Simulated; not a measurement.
## Single-point calculation of C3H9DyS3

- system: C3H9DyS3 (Dy(SMe)3), multiplicity 6
- method: UKS PBE-D4/def2-TZVP

The geometry comes from this level: r2SCAN-D4/def2-SVP.

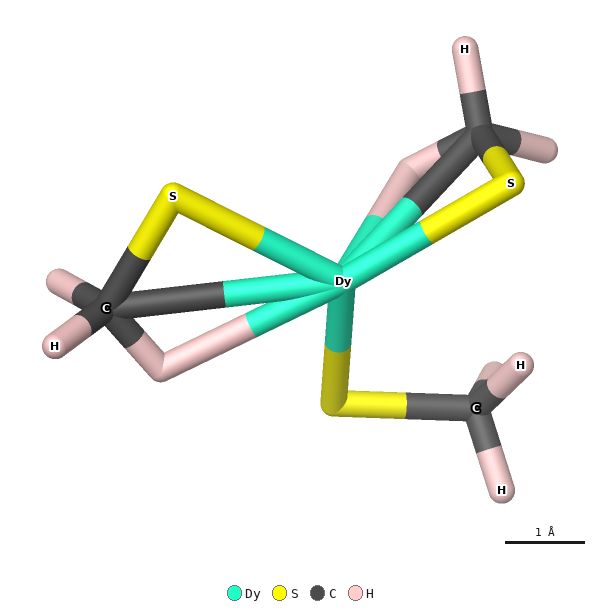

**Figure 1.** The structure (stick view, seen at a tilt). Sticks mark near contacts. Bond lengths as drawn: C–Dy 2.84 to 3.04 Å, C–H 1.10 to 1.12 Å, C–S 1.83 to 1.84 Å, Dy–H 2.36 to 2.62 Å and Dy–S 2.52 to 2.55 Å.

## Input
```yaml
crystal:
  periodic: [false, false, false]
  atoms:
    - {symbol: Dy, position_ang: [0.266394, 0.924317, 0.462805]}
    - {symbol: S, position_ang: [2.708083, 0.325932, 0.810919]}
    - {symbol: C, position_ang: [2.314825, -0.678702, -0.673034]}
    - {symbol: H, position_ang: [1.240274, -0.650610, -1.004075]}
    - {symbol: H, position_ang: [2.511936, -1.744673, -0.485941]}
    - {symbol: H, position_ang: [2.905924, -0.345469, -1.537777]}
    - {symbol: S, position_ang: [-0.262180, 2.905175, -1.001147]}
    - {symbol: C, position_ang: [-2.036057, 2.496728, -0.747472]}
    - {symbol: H, position_ang: [-2.203933, 1.647974, -0.044768]}
    - {symbol: H, position_ang: [-2.502383, 2.209184, -1.701159]}
    - {symbol: H, position_ang: [-2.562859, 3.368192, -0.331639]}
    - {symbol: S, position_ang: [-1.489259, -0.918036, 0.543153]}
    - {symbol: C, position_ang: [-0.389868, -2.180189, 1.305650]}
    - {symbol: H, position_ang: [0.610874, -1.783654, 1.559378]}
    - {symbol: H, position_ang: [-0.260791, -3.024633, 0.612686]}
    - {symbol: H, position_ang: [-0.850971, -2.551535, 2.232431]}
basis:
  gaussian: {orbitals: def2-TZVP, initial_orbitals: start.molden}
magnetization: {spin_polarized: true, initial_magnetization: 5}
hamiltonian: {xc: pbe, dispersion: d4}
scf: {omitted_lower_state_checks: [starts]}
output: {orbitals: {seedname: orbitals}}
```

Command:
```bash
dft run in.yaml --threads 4 --pin off --events-out ev --progress --plain --max-ram 6963MiB
```

## What the program printed
```
Functional definition: PBE
  name "PBE"
  cite "Perdew, Burke & Ernzerhof, Phys. Rev. Lett. 77, 3865 (1996) doi:10.1103/PhysRevLett.77.3865"
  parent pbe
  parameter kappa = 0.804
  parameter beta = 0.06672455060314922
  exchange = pbe_x(kappa = kappa, mu = beta*pi^2/3)
  correlation = pbe_c(beta = beta)
these checks for a lower state are left out or cut short: starts
basis functions trapped inside cores are left out: 1
2555 factors; their error is unknown
mean field evaluation 1: about -59820.9961 eV, gradient 1.3e1 eV
mean field evaluation 2: about -59821.4353 eV, gradient 7.1e0 eV
mean field evaluation 4: about -59821.4405 eV, gradient 3.6e-1 eV
mean field evaluation 8: about -59821.4444 eV, gradient 5.0e-1 eV
mean field evaluation 16: about -59821.4460 eV, gradient 2.9e-4 eV
mean field -59821.44603805 eV, -2198.3975934658 hartree, gradient 6.3e-6 eV, S^2 8.758389; 0 other end points of the search recorded, 0 dependent functions left out
reference -59821.44610668 eV, -2198.3975959880 hartree; 59, 54 occupied and 291, 296 virtual orbitals, 2555 factors
Total energy: -59821.92605343 eV, -2198.4152337056 hartree
Checks for a lower state left out: starts
```

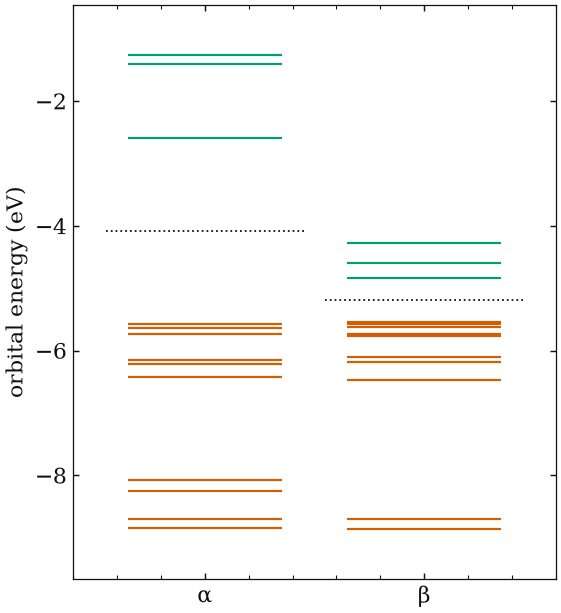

**Figure 2.** Orbital energies near the frontier for α and β spins; the dotted line parts filled from empty levels, and levels within 0.02 eV of each other stand side by side. α: highest filled −5.58 eV, lowest empty −2.59 eV, 2.99 eV apart; β: highest filled −5.55 eV, lowest empty −4.83 eV, 0.72 eV apart.

## Summary

```tsv
quantity	value
outcome	converged
total energy	−59821.9261 eV
mean-field energy	−59821.4461 eV
dispersion energy	−0.4799 eV
⟨S²⟩	8.758
SCF solution under orbital rotations	stable
HOMO (either spin)	−5.55 eV
LUMO (either spin)	−4.83 eV
hardware	4 threads of Arm Neoverse V1, 23 GiB of memory available, shared host
wall time	2.2 min (CPU time 8.7 min)
peak memory	2.2 GiB
```
